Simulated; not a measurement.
# Relaxation around Pt on the Al site in AlAs

Pt on the Al site in AlAs, a crystal with space group F4̄3m: charge state +1, in a supercell of 54 atoms whose total spin moment was set to 2 μB. The atoms were relaxed with r²SCAN.

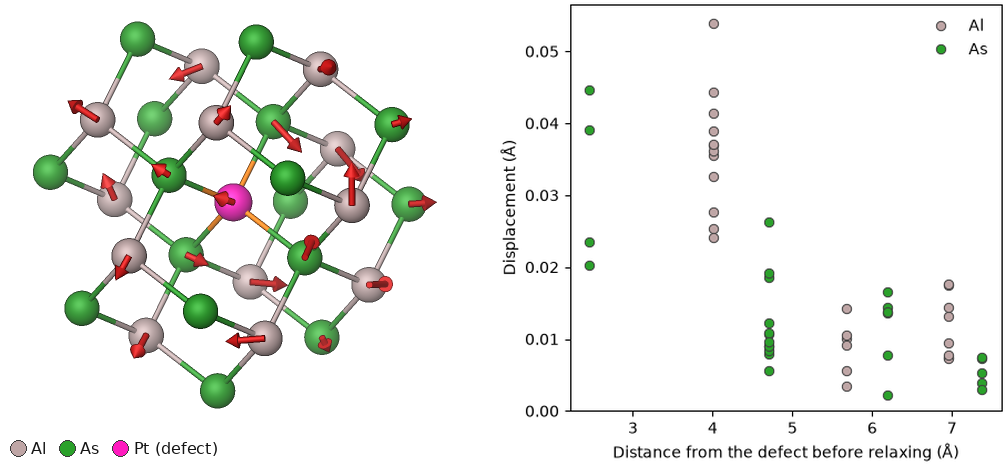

Left: the surroundings of the defect before relaxing, with arrows 28 times as long as the displacements. Right: how far each other atom moves.

The nearest neighbours of the Pt atom are four As. Their distance from it stays at 2.45 Å. Most of their motion is sideways. The largest displacement of another atom is 0.05 Å; beyond 6.0 Å, half the shortest distance between a defect and its periodic image, no atom moves by more than 0.02 Å.

The run (relaxation of atoms, r2SCAN, spin-polarised, Al26As27Pt, 54 atoms, charge +1, k-mesh 2×2×2, cutoff 500 eV) took 7.9 min on 4 threads of Intel Xeon 6975P-C (Granite Rapids), shared host.
